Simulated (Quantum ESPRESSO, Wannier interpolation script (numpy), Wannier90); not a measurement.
# Strain and the Hall conductivities of Nb, part 2 of 2

How sensitive is the Hall response of Nb to the lattice?

Quantum ESPRESSO and Wannier90; PBE, plane waves, spinors with spin–orbit coupling; Wannier interpolation.

So far. Step 6 (Interpolation on dense meshes): On the meshes from coarse to fine the spin Hall component z:xy at 300 K reads -71, -71 and -71 (hbar/e) S/cm. The last step changes it by under 1 %, so at the Fermi energy the sum has settled for this model. Step 7 (Self-consistent run, Quantum ESPRESSO): The run, held to time reversal, converged; its Fermi energy lies at 17.58 eV on this program's zero.

The database entry behind the starting cell differs from later determinations by our own check (about 0.8 % long, hydrogen-cycled sample), so it need not match the best structure at ambient conditions.

### 9. Sums over the zone

Level of this step: Wannier interpolation of PBE plane-wave DFT on spinors with spin-orbit coupling, PseudoDojo norm-conserving fully relativistic potentials; rigid bands, intrinsic parts (Wannier interpolation script (numpy)).

The same sums are made on Wannier90's model.

berry.in reads:

```
seed = w
model = wannier90
reduce_mesh = true
fermi_energy = 17.58138
temperature = 300
threads = 8
electrons = 5
meshes = 42 42 42  90 90 90  132 132 132
outer_window = 11.46 55.14
frozen_window = 11.46 20.58
broadening = 0.05
```

On the command line:

```sh
> python berry.py berry.in
```

What it wrote:

```text
Wannier interpolation of Berry-phase quantities

 bands 38, functions 18, k-points 216 (6 6 6), neighbours 12
 states in the outer window: 32 to 36; frozen: 4 to 10
 subspace: Omega_I = 18.3765 A^2 [...]; least singular value of the projections 4.06e-02; [...]; share on the trial orbitals 0.9685
 total spread 21.8674 A^2
   n      centre (A)                     spread (A^2)
   1    0.9137    0.0000    0.0005     1.2642
   2    0.0000    0.9137    0.0001     1.2642
   3   -0.9136    0.0000   -0.0005     1.2642
   4    0.0000   -0.9136   -0.0001     1.2642
   5    0.0007    0.0005   -0.8332     1.3728
   6    0.9136    0.0000    0.0000     1.2642
[...]
sums are averaged over 32 operations of the point group (16 with time reversal)
 Fermi level of the model for 5 electrons at 300 K: 17.5299 eV (-51 meV from the typed one)
 model ready after 5 s

 anomalous Hall conductivity at the Fermi level (S/cm)
   mesh            T = 0: yz          zx          xy    |  T: yz          zx          xy       seconds   points summed
   42   42   42          0.0         0.0         0.0  |         0.0         0.0         0.0       5.8     74088
   90   90   90          0.0         0.0         0.0  |         0.0         0.0         0.0       4.9     62208
  132  132  132          0.0         0.0         0.0  |         0.0         0.0         0.0      13.9    180144
 mesh 42 42 42: spin Hall z:xy x:yz y:zx    -192.7     -73.9     -84.6; orbital    5382.7    4304.9    3552.4; Nernst   0.000   0.000   0.000
 mesh 90 90 90: spin Hall z:xy x:yz y:zx    -198.9     -74.8     -85.6; orbital    5387.6    4305.2    3541.8; Nernst   0.000   0.000   0.000
 mesh 132 132 132: spin Hall z:xy x:yz y:zx    -200.1     -74.6     -85.1; orbital    5383.0    4305.2    3547.8; Nernst   0.000   0.000   0.000
 largest part removed by the averaging on the shifted mesh 42 42 42 (noise of model and mesh): ahc 0, shc 6, ohc 11

 at the Fermi level, T = 300 K: states below 5.000, density of states 1.554 /eV a cell
[...]
plasma energies xx yy zz (eV):    8.558    8.558    9.109
[...]
spin Hall conductivity ((hbar/e) S/cm); rows current, columns field
   x         0.0        0.0        0.0
             0.0        0.0      -74.6
             0.0       85.1        0.0
   y         0.0        0.0       74.6
             0.0        0.0        0.0
           -85.1        0.0        0.0
   z         0.0     -200.1        0.0
           200.1        0.0        0.0
             0.0        0.0        0.0
 orbital (atom-centred) Hall conductivity ((hbar/e) S/cm); rows current, columns field
   x         0.0        0.0        0.0
             0.0        0.0     4305.2
             0.0    -3547.8        0.0
   y         0.0        0.0    -4305.2
             0.0        0.0        0.0
          3547.8        0.0        0.0
   z         0.0     5383.0        0.0
         -5383.0        0.0        0.0
             0.0        0.0        0.0
[...]
done after 30 s
```

Wall time 30 s (8 threads of Arm Neoverse V1, shared host); peak memory 0.33 GiB; 3.6 min of CPU time.

Counting electrons on the dense mesh moves the Fermi energy by -51 meV from the typed one; the mesh and smearing of the self-consistent run and the miss of the model all enter. All sums of the script use the moved value.

The model follows the run's bands within 1.5 eV of the Fermi energy to 8.7 meV r.m.s. and 36 meV at worst, inside the 50 and 400 meV that were set as limits.

On the meshes from coarse to fine the spin Hall component z:xy at 300 K reads -193, -199 and -200 (hbar/e) S/cm. The last step changes it by under 1 %, so at the Fermi energy the sum has settled for this model.

### 10. The other members

The remaining members follow the same steps, on meshes that follow the cell. Their meshes and the values on the three meshes of the zone sum are listed; a run whose values don't stand shows the reason.

| run | SCF mesh | Wannier mesh | finest sum | spin Hall value on the three meshes |
| --- | --- | --- | --- | --- |
| axial strain -0.020 | 9×9×9 | 6×6×6 | 132×132×132 | -148, -145, -144 |
| axial strain +0.020 | 9×9×9 | 6×6×6 | 132×132×132 | 16, 16, 17 |
| axial strain +0.040 | 9×9×9 | 6×6×6 | 132×132×132 | -38, -36, -38 |

### 11. Trends

| run | spin Hall conductivity ((hbar/e) S/cm) | miss along the path near the Fermi energy, r.m.s. (eV) |
| --- | --- | --- |
| unstrained | -71 | 0.0148 |
| axial strain -0.040 | -200 | 0.0087 |
| axial strain -0.020 | -144 | 0.0126 |
| axial strain +0.020 | 17 | 0.0184 |
| axial strain +0.040 | -38 | 0.017 |

The runs together, line z:xy. Table of spin Hall conductivity, z:xy by shift of the Fermi energy, zero at the neutral filling; values in (hbar/e) S/cm:

| shift of the Fermi energy (eV) | unstrained | axial strain -0.040 | axial strain -0.020 | axial strain +0.020 | axial strain +0.040 |
| --- | --- | --- | --- | --- | --- |
| -1.5 | 456 | 413 | 424 | 504 | 519 |
| -1.0 | -219 | -109 | -161 | -224 | -212 |
| -0.5 | -596 | -439 | -585 | -410 | -228 |
| 0.0 | -71.0 | -200 | -144 | 17.1 | -37.9 |
| 0.5 | -372 | -521 | -565 | -310 | -278 |
| 1.0 | -309 | -324 | -312 | -301 | -303 |
| 1.5 | -260 | -272 | -257 | -273 | -301 |

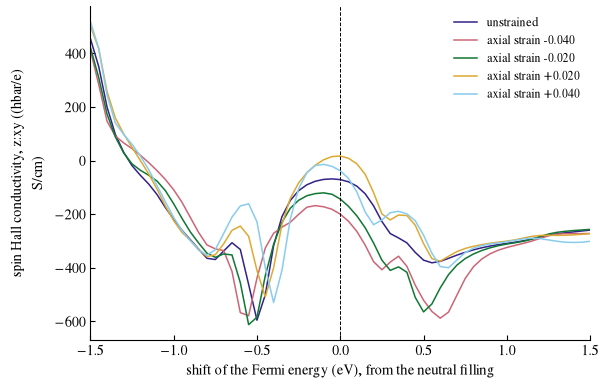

Spin Hall conductivity, z:xy, plotted against shift of the Fermi energy.

The three components z:xy, x:yz and y:zx, in (ħ/e) S/cm:

| run | z:xy | x:yz | y:zx |
| --- | --- | --- | --- |
| unstrained | -71 | -71 | -71 |
| axial strain -0.040 | -200 | -75 | -85 |
| axial strain -0.020 | -144 | -66 | -96 |
| axial strain +0.020 | 17 | -162 | -162 |
| axial strain +0.040 | -38 | -175 | -170 |

### 12. A fit, tried on a run left out

If no state crosses the Fermi energy abruptly, the value should move smoothly with the strain ε, and a parabola σ = c0 + c1 ε + c2 ε² should hold the slope and its change. Runs flagged as in doubt, or whose last mesh step exceeds 10 %, are not used. The run “axial strain +0.020” is left out of the fit.

| ε | computed ((hbar/e) S/cm) | fit | residual |
| --- | --- | --- | --- |
| -0.040 | -200 | -204 | 4 |
| -0.020 | -144 | -132 | -12 |
| 0.000 | -71 | -80 | 9 |
| 0.040 | -38 | -36 | -2 |

Least squares gives c0 = -79.95, c1 = 2100 and c2 = -25340 (hbar/e) S/cm, with an r.m.s. residual of 7.8. At ε = 0.020 the fit gives (-79.95) + (2100) × (0.020) + (-25340) × (0.020)² = -48, and the run left out has 17.

### 13. Results

| Item | Value |
| --- | --- |
| spin Hall conductivity z:xy, unstrained | -71 (hbar/e) S/cm |
| spin Hall conductivity z:xy, axial strain -0.040 | -200 (hbar/e) S/cm |
| spin Hall conductivity z:xy, axial strain -0.020 | -144 (hbar/e) S/cm |
| spin Hall conductivity z:xy, axial strain +0.020 | 17 (hbar/e) S/cm |
| spin Hall conductivity z:xy, axial strain +0.040 | -38 (hbar/e) S/cm |

**Reading.** The component that moves most, z:xy, spans -200 to 17 (ħ/e) S/cm over the 5 runs whose values stand. The fit misses the run left out by 65 (hbar/e) S/cm, a large part of the spread of 217, so this law describes the series poorly. All runs share the errors of the recipe, which such a test can't show. Axial strain changes the main axis by the stated share at fixed volume. Only the intrinsic part is computed; wherever there are carriers, scattering adds side-jump and skew parts of either sign.

[Logs and program files are shortened in this print: banners, set-up blocks, solver, clock and traceback lines can be left out without a mark of their own.]

[Logs are printed without paths, hosts, clocks, repeated set-up lines and the standing remarks that a program may print on its own settings, such as how far it seeks lower states.]

[Hosts, paths, dates, database ids (printed as entryN), source tags and the programs' standing remarks are cut or masked in the printed files.]

[Where a cell is said to come from a database of computed structures, the database is the Materials Project.]

[Lattice constants of own cells that a recipe calls measured were typed without a cited source.]

[This study's Quantum ESPRESSO runs used version 7.5.]
